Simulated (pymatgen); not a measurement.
# SiCl₄: powder lines when the lattice is scaled

SiCl₄ (space group P2₁/c, No. 14), a = 9.791 Å, b = 6.439 Å, c = 9.892 Å and β = 103.3° (computed by DFT). Kinematic patterns for Cu Kα radiation (1.5418 Å), computed for this cell and for copies with all axes scaled by −1.0 % and +0.5 %.

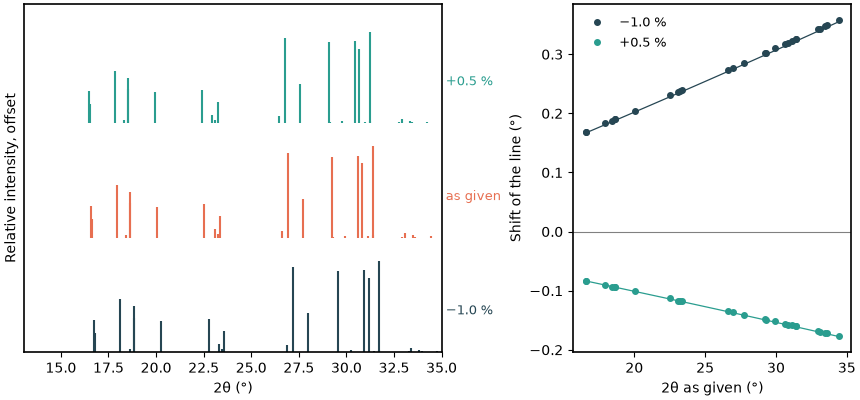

When every axis shrinks by 1.0 %, (011) at 16.56° moves by 0.17° and (113) at 34.42° by 0.36°. Differentiating Bragg's law gives Δ(2θ) = −2 tan θ · Δd/d (the curves on the right), so the same strain shifts lines at high angles most. That's why lattice constants are best taken from them. Whether SiCl₄ takes this structure at room conditions isn't tested here.

Wall times of the underlying runs (pymatgen, X-ray powder pattern, SiCl4): 3 runs, 1.5 to 1.6 s each, on 1 thread of Arm Neoverse V1, shared host.
